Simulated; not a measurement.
# C₃H₇Al: one molecule under many settings

How do the results and run time of C₃H₇Al respond when the settings are drawn wide?

The runs use an electronic-structure code, Gaussian basis; the settings change from run to run.

## (1) The molecule

An earlier PBE0-D4 in a triple-zeta def2 set relaxation fixed the geometry.

SMILES `C1[CH2][AlH][CH2]1`, 11 atoms, charge 0, spin multiplicity 1.

Atoms are counted from 1 here; the program's logs count them from 0.

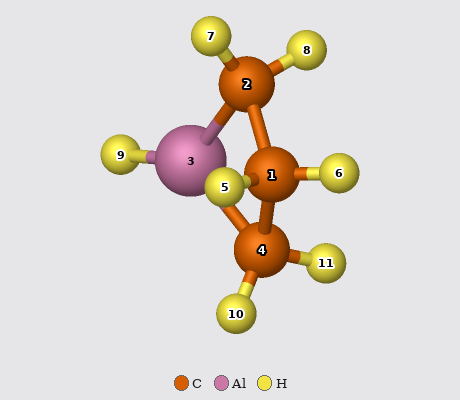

The geometry (carbon orange, aluminium pink, hydrogen yellow); atoms are numbered from 1 in the order of the file.

## (2) B2PLYP/x2c-TZVPPall

The input, in.yaml:

```yaml
crystal:
  periodic: [false, false, false]
  atoms:
    - {symbol: C, position_ang: [0.199745, 0.703500, -0.542731]}
    - {symbol: C, position_ang: [-0.734879, 0.721697, 0.704061]}
    - {symbol: Al, position_ang: [-0.023359, -1.066664, 1.048719]}
    - {symbol: C, position_ang: [0.586299, -0.786083, -0.787828]}
    - {symbol: H, position_ang: [1.105398, 1.274348, -0.317639]}
    - {symbol: H, position_ang: [-0.257204, 1.171742, -1.420627]}
    - {symbol: H, position_ang: [-0.611571, 1.582263, 1.362095]}
    - {symbol: H, position_ang: [-1.789650, 0.687579, 0.408183]}
    - {symbol: H, position_ang: [0.072754, -2.142765, 2.221396]}
    - {symbol: H, position_ang: [1.605186, -0.947474, -1.140842]}
    - {symbol: H, position_ang: [-0.087217, -1.255142, -1.514185]}
basis:
  gaussian: {orbitals: x2c-TZVPPall}
hamiltonian: {xc: {name: B2PLYP}}
output: {forces: true}
```

Command:

```bash
dft run in.yaml --threads 2 --pin off --events-out ev --progress --plain --max-ram 4352MiB
```

The log of the run:

```text
Functional definition: B2PLYP
  name "B2PLYP"
  cite "Grimme, J. Chem. Phys. 124, 034108 (2006) doi:10.1063/1.2148954"
  cite "Becke, Phys. Rev. A 38, 3098 (1988) doi:10.1103/PhysRevA.38.3098"
  cite "Lee, Yang & Parr, Phys. Rev. B 37, 785 (1988) doi:10.1103/PhysRevB.37.785"
  parameter a = 0.53
  parameter c = 0.27
  exchange = (1 - a)*b88_x + a*exact_x
  correlation = (1 - c)*lyp_c + c*(mp2_os + mp2_ss)
1342 factors; integrals over basis functions are off by at most 1.3e-3 eV
mean field evaluation 1: about -9815.7633 eV, gradient 5.8e1 eV
mean field evaluation 2: about -9815.8603 eV, gradient 5.8e1 eV
mean field evaluation 4: about -9823.9708 eV, gradient 4.2e0 eV
mean field evaluation 8: about -9824.0227 eV, gradient 4.2e-1 eV
mean field evaluation 16: about -9824.0232 eV, gradient 6.5e-5 eV
mean field -9824.02316396 eV, -361.0261923133 hartree, gradient 3.7e-6 eV, S^2 0.000000; 0 other end points of the search recorded, 0 dependent functions left out
8 core orbitals not correlated: weight in the atoms' cores, before any rotation towards them, 1.000 or more for the frozen orbitals, at most 0.000 for the correlated occupied ones
reference -9824.02335048 eV, -361.0261991678 hartree; 11, 11 occupied and 214, 214 virtual orbitals, 1342 factors
second order -19.78351705 eV of doubles, -0.00000000 eV of singles
the calculation of the forces begins
Total energy: -9829.36490008 eV, -361.2224974952 hartree
Relativity: scalar
Atom 0 at     0.199745     0.703500    -0.542731 Å, force     0.106629     0.319708    -0.228722 eV/Å
Atom 1 at    -0.734879     0.721697     0.704061 Å, force    -0.205708     0.108134     0.153577 eV/Å
Atom 2 at    -0.023359    -1.066664     1.048719 Å, force     0.017130    -0.197149     0.214427 eV/Å
Atom 3 at     0.586299    -0.786083    -0.787828 Å, force     0.075593    -0.212416    -0.163537 eV/Å
Atom 4 at     1.105398     1.274348    -0.317639 Å, force    -0.084660    -0.058934    -0.015394 eV/Å
Atom 5 at    -0.257204     1.171742    -1.420627 Å, force     0.044780    -0.052048     0.092265 eV/Å
Atom 6 at    -0.611571     1.582263     1.362095 Å, force    -0.007344    -0.080231    -0.067287 eV/Å
Atom 7 at    -1.789650     0.687579     0.408183 Å, force     0.096804     0.010272     0.022176 eV/Å
Atom 8 at     0.072754    -2.142765     2.221396 Å, force    -0.009346     0.092131    -0.101395 eV/Å
Atom 9 at     1.605186    -0.947474    -1.140842 Å, force    -0.096993     0.021954     0.033741 eV/Å
Atom 10 at    -0.087217    -1.255142    -1.514185 Å, force     0.063117     0.048579     0.060150 eV/Å
Dipole moment:    -0.007463    -0.012943     0.006467 e Å
```

Wall time 18 s (2 threads of Arm Neoverse V2, shared host); peak memory 0.74 GiB.

Largest force 0.407 eV/Å, dipole 0.08 D.

## (3) wPBEh/cc-pVTZ

This run has coordinates scaled by 1.05, the search for lower states set to off.

The input, in.yaml:

```yaml
crystal:
  periodic: [false, false, false]
  atoms:
    - {symbol: C, position_ang: [0.209732, 0.738675, -0.569868]}
    - {symbol: C, position_ang: [-0.771623, 0.757781, 0.739264]}
    - {symbol: Al, position_ang: [-0.024527, -1.119997, 1.101155]}
    - {symbol: C, position_ang: [0.615614, -0.825387, -0.827220]}
    - {symbol: H, position_ang: [1.160668, 1.338066, -0.333521]}
    - {symbol: H, position_ang: [-0.270064, 1.230329, -1.491659]}
    - {symbol: H, position_ang: [-0.642150, 1.661376, 1.430199]}
    - {symbol: H, position_ang: [-1.879133, 0.721958, 0.428593]}
    - {symbol: H, position_ang: [0.076392, -2.249904, 2.332465]}
    - {symbol: H, position_ang: [1.685445, -0.994848, -1.197884]}
    - {symbol: H, position_ang: [-0.091578, -1.317899, -1.589894]}
basis:
  gaussian: {orbitals: cc-pVTZ}
hamiltonian: {xc: {name: wPBEh}}
scf: {lower_state_search: off}
output: {forces: true}
```

Same command.

The log of the run:

```text
Functional definition: wPBEh
  name "wPBEh"
  cite "Heyd, Scuseria & Ernzerhof, J. Chem. Phys. 118, 8207 (2003) doi:10.1063/1.1564060"
  cite "Krukau, Vydrov, Izmaylov & Scuseria, J. Chem. Phys. 125, 224106 (2006) doi:10.1063/1.2404663"
  cite "Heyd & Scuseria, J. Chem. Phys. 120, 7274 (2004) doi:10.1063/1.1668634"
  cite "Ernzerhof & Perdew, J. Chem. Phys. 109, 3313 (1998) doi:10.1063/1.476928"
  cite "Perdew, Burke & Ernzerhof, Phys. Rev. Lett. 77, 3865 (1996) doi:10.1103/PhysRevLett.77.3865"
  parent pbe
  parameter a = 0.25
  parameter omega = 0.11/bohr
  exchange = wpbe_x - a*pbe_x_sr(omega) + a*exact_x_sr(omega)
  correlation = pbe_c
these checks for a lower state are left out or cut short: stability, starts, cluster_reference, orbital_swaps, neighbouring_geometries, increment
1224 factors; their error is unknown
121 factors; integrals over basis functions are off by at most 4.9e-7 eV
mean field evaluation 1: about -9804.4264 eV, gradient 6.5e1 eV
mean field evaluation 2: about -9779.9199 eV, gradient 1.1e2 eV
mean field evaluation 4: about -9815.4239 eV, gradient 4.2e0 eV
mean field evaluation 8: about -9815.4795 eV, gradient 1.6e-1 eV
mean field evaluation 16: about -9815.4844 eV, gradient 1.3e-4 eV
mean field -9815.48439973 eV, -360.7123985157 hartree, gradient 1.0e-5 eV, S^2 0.000000; 0 other end points of the search recorded, 0 dependent functions left out
the calculation of the forces begins
reference -9815.48444791 eV, -360.7124002862 hartree; 19, 19 occupied and 203, 203 virtual orbitals, 1224 factors
Total energy: -9815.48444791 eV, -360.7124002862 hartree
Atom 0 at     0.209732     0.738675    -0.569868 Å, force     0.100336     0.110649    -0.023011 eV/Å
Atom 1 at    -0.771623     0.757781     0.739264 Å, force     0.036269     0.066220    -0.575113 eV/Å
Atom 2 at    -0.024527    -1.119997     1.101155 Å, force     0.020296     0.574832    -0.562984 eV/Å
Atom 3 at     0.615614    -0.825387    -0.827220 Å, force    -0.304241     0.455569    -0.189768 eV/Å
Atom 4 at     1.160668     1.338066    -0.333521 Å, force    -1.339684    -0.883265    -0.293701 eV/Å
Atom 5 at    -0.270064     1.230329    -1.491659 Å, force     0.642361    -0.732071     1.308746 eV/Å
Atom 6 at    -0.642150     1.661376     1.430199 Å, force    -0.118340    -1.287662    -1.006928 eV/Å
Atom 7 at    -1.879133     0.721958     0.428593 Å, force     1.562028     0.058297     0.379369 eV/Å
Atom 8 at     0.076392    -2.249904     2.332465 Å, force    -0.054688     0.598548    -0.653354 eV/Å
Atom 9 at     1.685445    -0.994848    -1.197884 Å, force    -1.509518     0.299771     0.563474 eV/Å
Atom 10 at    -0.091578    -1.317899    -1.589894 Å, force     0.965181     0.739112     1.053269 eV/Å
Dipole moment:    -0.007289    -0.021630     0.015401 e Å
Checks for a lower state left out: stability, starts, cluster_reference, orbital_swaps, neighbouring_geometries, increment
```

Run time: 4.5 s. Hardware: 2 threads of Arm Neoverse V2, shared host; peak memory 0.54 GiB.

Largest force 1.639 eV/Å, dipole 0.13 D.

## (4) revPBE/def2-mTZVP

Options: multiplicity 3, high accuracy.

The input, in.yaml:

```yaml
crystal:
  periodic: [false, false, false]
  atoms:
    - {symbol: C, position_ang: [0.199745, 0.703500, -0.542731]}
    - {symbol: C, position_ang: [-0.734879, 0.721697, 0.704061]}
    - {symbol: Al, position_ang: [-0.023359, -1.066664, 1.048719]}
    - {symbol: C, position_ang: [0.586299, -0.786083, -0.787828]}
    - {symbol: H, position_ang: [1.105398, 1.274348, -0.317639]}
    - {symbol: H, position_ang: [-0.257204, 1.171742, -1.420627]}
    - {symbol: H, position_ang: [-0.611571, 1.582263, 1.362095]}
    - {symbol: H, position_ang: [-1.789650, 0.687579, 0.408183]}
    - {symbol: H, position_ang: [0.072754, -2.142765, 2.221396]}
    - {symbol: H, position_ang: [1.605186, -0.947474, -1.140842]}
    - {symbol: H, position_ang: [-0.087217, -1.255142, -1.514185]}
basis:
  gaussian: {orbitals: def2-mTZVP}
magnetization: {spin_polarized: true, initial_magnetization: 2}
hamiltonian: {xc: {name: revPBE}}
accuracy: high
output: {forces: true}
```

The command is unchanged.

The log of the run:

```text
Functional definition: revPBE
  name "revPBE"
  cite "Zhang & Yang, Phys. Rev. Lett. 80, 890 (1998) doi:10.1103/PhysRevLett.80.890"
  cite "Perdew, Burke & Ernzerhof, Phys. Rev. Lett. 77, 3865 (1996) doi:10.1103/PhysRevLett.77.3865"
  parameter kappa = 1.245
  parameter beta = 0.06672455060314922
  exchange = pbe_x(kappa = kappa, mu = beta*pi^2/3)
  correlation = pbe_c(beta = beta)
2193 factors; integrals over basis functions are off by at most 3.9e-9 eV
mean field evaluation 1: about -9793.7157 eV, gradient 6.2e1 eV
mean field evaluation 2: about -9608.7822 eV, gradient 1.5e2 eV
mean field evaluation 4: about -9811.8808 eV, gradient 2.3e1 eV
mean field evaluation 8: about -9815.0498 eV, gradient 9.2e0 eV
mean field evaluation 16: about -9815.7433 eV, gradient 6.2e-2 eV
mean field evaluation 32: about -9815.7433 eV, gradient 1.8e-8 eV
mean field -9815.74333138 eV, -360.7219140785 hartree, gradient 1.8e-8 eV, S^2 2.002423; 3 other end points of the search recorded, 0 dependent functions left out
the calculation of the forces begins
reference -9815.74333687 eV, -360.7219142803 hartree; 20, 18 occupied and 80, 82 virtual orbitals, 2193 factors
Total energy: -9815.74333687 eV, -360.7219142803 hartree
Atom 0 at     0.199745     0.703500    -0.542731 Å, force     0.964955    -1.096564     1.962731 eV/Å
Atom 1 at    -0.734879     0.721697     0.704061 Å, force    -1.233742     2.206898    -0.301076 eV/Å
Atom 2 at    -0.023359    -1.066664     1.048719 Å, force     0.145253    -0.548834     0.683238 eV/Å
Atom 3 at     0.586299    -0.786083    -0.787828 Å, force     0.674553     0.029946    -2.454956 eV/Å
Atom 4 at     1.105398     1.274348    -0.317639 Å, force     0.183828    -0.004308     0.167169 eV/Å
Atom 5 at    -0.257204     1.171742    -1.420627 Å, force    -0.743026    -0.256207    -0.399053 eV/Å
Atom 6 at    -0.611571     1.582263     1.362095 Å, force     0.135475     0.200218     0.166268 eV/Å
Atom 7 at    -1.789650     0.687579     0.408183 Å, force    -0.297717    -0.090176     0.069902 eV/Å
Atom 8 at     0.072754    -2.142765     2.221396 Å, force     0.023037    -0.197202     0.219707 eV/Å
Atom 9 at     1.605186    -0.947474    -1.140842 Å, force     0.292293     0.021034    -0.011046 eV/Å
Atom 10 at    -0.087217    -1.255142    -1.514185 Å, force    -0.144909    -0.264804    -0.102885 eV/Å
Dipole moment:    -0.026303     0.361714    -0.388856 e Å
```

Run time: 16 s. Hardware: 2 threads of Arm Neoverse V2, shared host; peak memory 0.38 GiB.

Largest force 2.546 eV/Å, dipole 2.55 D, ⟨S²⟩ 2.002.

## (5) B2GP-PLYP/x2c-TZVPPall

in.yaml: that of step 4 with these lines changed.

```diff
@@ -15,6 +15,4 @@
 basis:
-  gaussian: {orbitals: def2-mTZVP}
-magnetization: {spin_polarized: true, initial_magnetization: 2}
-hamiltonian: {xc: {name: revPBE}}
-accuracy: high
+  gaussian: {orbitals: x2c-TZVPPall}
+hamiltonian: {xc: {name: B2GP-PLYP}}
 output: {forces: true}
```

The command is unchanged.

The log of the run:

```text
Functional definition: B2GP-PLYP
  name "B2GP-PLYP"
  cite "Karton, Tarnopolsky, Lamère, Schatz & Martin, J. Phys. Chem. A 112, 12868 (2008) doi:10.1021/jp801805p"
  cite "Becke, Phys. Rev. A 38, 3098 (1988) doi:10.1103/PhysRevA.38.3098"
  cite "Lee, Yang & Parr, Phys. Rev. B 37, 785 (1988) doi:10.1103/PhysRevB.37.785"
  parameter a = 0.65
  parameter c = 0.36
  exchange = (1 - a)*b88_x + a*exact_x
  correlation = (1 - c)*lyp_c + c*(mp2_os + mp2_ss)
1342 factors; integrals over basis functions are off by at most 1.3e-3 eV
mean field evaluation 1: about -9814.0245 eV, gradient 5.2e1 eV
mean field evaluation 2: about -9814.1411 eV, gradient 5.2e1 eV
mean field evaluation 4: about -9820.8040 eV, gradient 3.4e0 eV
mean field evaluation 8: about -9820.8463 eV, gradient 2.8e-1 eV
mean field evaluation 16: about -9820.8465 eV, gradient 5.8e-5 eV
mean field -9820.84650477 eV, -360.9094522415 hartree, gradient 4.3e-6 eV, S^2 0.000000; 0 other end points of the search recorded, 0 dependent functions left out
8 core orbitals not correlated: weight in the atoms' cores, before any rotation towards them, 1.000 or more for the frozen orbitals, at most 0.000 for the correlated occupied ones
reference -9820.84664338 eV, -360.9094573353 hartree; 11, 11 occupied and 214, 214 virtual orbitals, 1342 factors
second order -18.75084193 eV of doubles, -0.00000000 eV of singles
the calculation of the forces begins
Total energy: -9827.59694648 eV, -361.1575263986 hartree
Relativity: scalar
Atom 0 at     0.199745     0.703500    -0.542731 Å, force     0.101655     0.314476    -0.227839 eV/Å
Atom 1 at    -0.734879     0.721697     0.704061 Å, force    -0.199587     0.107796     0.133504 eV/Å
Atom 2 at    -0.023359    -1.066664     1.048719 Å, force     0.021354    -0.173644     0.194414 eV/Å
Atom 3 at     0.586299    -0.786083    -0.787828 Å, force     0.065413    -0.194140    -0.165191 eV/Å
Atom 4 at     1.105398     1.274348    -0.317639 Å, force    -0.128691    -0.091289    -0.021688 eV/Å
Atom 5 at    -0.257204     1.171742    -1.420627 Å, force     0.068396    -0.079147     0.140567 eV/Å
Atom 6 at    -0.611571     1.582263     1.362095 Å, force    -0.009049    -0.122421    -0.104351 eV/Å
Atom 7 at    -1.789650     0.687579     0.408183 Å, force     0.150512     0.008772     0.029979 eV/Å
Atom 8 at     0.072754    -2.142765     2.221396 Å, force    -0.012702     0.116686    -0.129183 eV/Å
Atom 9 at     1.605186    -0.947474    -1.140842 Å, force    -0.148063     0.036096     0.052408 eV/Å
Atom 10 at    -0.087217    -1.255142    -1.514185 Å, force     0.090762     0.076814     0.097382 eV/Å
Dipole moment:    -0.007609    -0.017361     0.010802 e Å
```

It took 18 s on 2 threads of Arm Neoverse V2, shared host; peak memory 0.74 GiB.

Largest force 0.401 eV/Å, dipole 0.10 D.

## (6) PBE0/def2-SVPD

This run has charge +1, multiplicity 2, restricted open-shell orbitals, a point charge of 2.00 e beside it, D3(BJ) dispersion, high accuracy.

in.yaml: that of step 5 with these lines changed.

```diff
@@ -15,4 +15,7 @@
 basis:
-  gaussian: {orbitals: x2c-TZVPPall}
-hamiltonian: {xc: {name: B2GP-PLYP}}
+  gaussian: {orbitals: def2-SVPD, point_charges: [{charge: 2.00, position_ang: [5.793, 0.576, 0.676]}]}
+total_charge: 1
+magnetization: {spin_polarized: false, initial_magnetization: 1}
+hamiltonian: {xc: {name: PBE0}, dispersion: d3bj}
+accuracy: high
 output: {forces: true}
```

Launched as before.

The log of the run:

```text
Functional definition: PBE0
  name "PBE0"
  cite "Adamo & Barone, J. Chem. Phys. 110, 6158 (1999) doi:10.1063/1.478522"
  cite "Perdew, Burke & Ernzerhof, Phys. Rev. Lett. 77, 3865 (1996) doi:10.1103/PhysRevLett.77.3865"
  parent pbe
  parameter a = 0.25
  parameter kappa = 0.804
  parameter beta = 0.06672455060314922
  exchange = (1 - a)*pbe_x(kappa = kappa, mu = beta*pi^2/3) + a*exact_x
  correlation = pbe_c(beta = beta)
2824 factors; integrals over basis functions are off by at most 3.7e-9 eV
mean field evaluation 1: about -9773.8194 eV, gradient 8.4e1 eV
mean field evaluation 2: about -9773.9910 eV, gradient 8.4e1 eV
mean field evaluation 4: about -9793.7802 eV, gradient 2.0e1 eV
mean field evaluation 8: about -9796.1025 eV, gradient 2.0e0 eV
mean field evaluation 16: about -9796.1396 eV, gradient 5.5e-2 eV
mean field evaluation 32: about -9796.1396 eV, gradient 1.7e-7 eV
mean field evaluation 64: about -9780.3371 eV, gradient 6.8e1 eV
mean field -9796.13958207 eV, -360.0014895791 hartree, gradient 1.9e-8 eV, S^2 0.750000; 4 other end points of the search recorded, 0 dependent functions left out
the calculation of the forces begins
reference -9796.13958646 eV, -360.0014897404 hartree; 19, 18 occupied and 121, 122 virtual orbitals, 2824 factors
Total energy: -9796.32185869 eV, -360.0081881215 hartree
Atom 0 at     0.199745     0.703500    -0.542731 Å, force     1.026913    -1.466816     2.325037 eV/Å
Atom 1 at    -0.734879     0.721697     0.704061 Å, force    -0.669433     2.779338    -1.080638 eV/Å
Atom 2 at    -0.023359    -1.066664     1.048719 Å, force    -0.156719    -0.868576    -0.809655 eV/Å
Atom 3 at     0.586299    -0.786083    -0.787828 Å, force     0.422978     0.002301    -0.760832 eV/Å
Atom 4 at     1.105398     1.274348    -0.317639 Å, force     0.119399     0.161665     0.137279 eV/Å
Atom 5 at    -0.257204     1.171742    -1.420627 Å, force    -0.935146    -0.118646    -0.360153 eV/Å
Atom 6 at    -0.611571     1.582263     1.362095 Å, force     0.008366     0.074622     0.387107 eV/Å
Atom 7 at    -1.789650     0.687579     0.408183 Å, force    -0.458930    -0.479054     0.290152 eV/Å
Atom 8 at     0.072754    -2.142765     2.221396 Å, force    -0.024657     0.173793     0.152657 eV/Å
Atom 9 at     1.605186    -0.947474    -1.140842 Å, force     0.148239    -0.021191    -0.221758 eV/Å
Atom 10 at    -0.087217    -1.255142    -1.514185 Å, force    -0.124385    -0.332795    -0.060506 eV/Å
Dipole moment:    -0.491216    -0.111469     0.261223 e Å
```

Wall time 28 s (2 threads of Arm Neoverse V2, shared host); peak memory 0.78 GiB.

Largest force 3.056 eV/Å.

## (7) PBE-QIDH/def2-TZVPP

This run has coordinates scaled by 0.92, density fitting with cc-pVTZ-jkfit, high accuracy, the search for lower states set to light.

The input, in.yaml:

```yaml
crystal:
  periodic: [false, false, false]
  atoms:
    - {symbol: C, position_ang: [0.183765, 0.647220, -0.499313]}
    - {symbol: C, position_ang: [-0.676089, 0.663961, 0.647736]}
    - {symbol: Al, position_ang: [-0.021490, -0.981330, 0.964822]}
    - {symbol: C, position_ang: [0.539395, -0.723197, -0.724802]}
    - {symbol: H, position_ang: [1.016966, 1.172401, -0.292228]}
    - {symbol: H, position_ang: [-0.236628, 1.078002, -1.306977]}
    - {symbol: H, position_ang: [-0.562645, 1.455682, 1.253127]}
    - {symbol: H, position_ang: [-1.646478, 0.632573, 0.375529]}
    - {symbol: H, position_ang: [0.066934, -1.971344, 2.043684]}
    - {symbol: H, position_ang: [1.476771, -0.871676, -1.049575]}
    - {symbol: H, position_ang: [-0.080240, -1.154731, -1.393050]}
basis:
  gaussian: {orbitals: def2-TZVPP, fitting: {mean_field: cc-pVTZ-jkfit}}
hamiltonian: {xc: {name: PBE-QIDH}}
accuracy: high
scf: {lower_state_search: light}
```

The command is unchanged.

The log of the run:

```text
Functional definition: PBE-QIDH
  name "PBE-QIDH"
  cite "Brémond, Sancho-García, Pérez-Jiménez & Adamo, J. Chem. Phys. 141, 031101 (2014) doi:10.1063/1.4890314"
  cite "Perdew, Burke & Ernzerhof, Phys. Rev. Lett. 77, 3865 (1996) doi:10.1103/PhysRevLett.77.3865"
  parameter a = 3^(-1/3)
  parameter c = 1/3
  exchange = (1 - a)*pbe_x + a*exact_x
  correlation = (1 - c)*pbe_c + c*(mp2_os + mp2_ss)
568 factors; integrals over basis functions are off by at most 8.0e-1 eV
mean field evaluation 1: about -9796.7806 eV, gradient 5.9e1 eV
mean field evaluation 2: about -9796.7817 eV, gradient 5.9e1 eV
mean field evaluation 4: about -9804.6047 eV, gradient 3.6e0 eV
mean field evaluation 8: about -9804.6415 eV, gradient 4.6e-2 eV
mean field evaluation 16: about -9804.6415 eV, gradient 1.3e-6 eV
mean field -9804.64147855 eV, -360.3139285122 hartree, gradient 1.6e-8 eV, S^2 0.000000; 0 other end points of the search recorded, 0 dependent functions left out
8 core orbitals not correlated: weight in the atoms' cores, before any rotation towards them, 1.000 or more for the frozen orbitals, at most 0.000 for the correlated occupied ones
reference -9804.64147980 eV, -360.3139285580 hartree; 11, 11 occupied and 214, 214 virtual orbitals, 568 factors
second order -18.17267662 eV of doubles, -0.00000000 eV of singles
Total energy: -9810.69903867 eV, -360.5365397406 hartree
```

Wall time 9.5 s (2 threads of Arm Neoverse V2, shared host); peak memory 0.39 GiB.

(Part 1 of 2 ends here.)
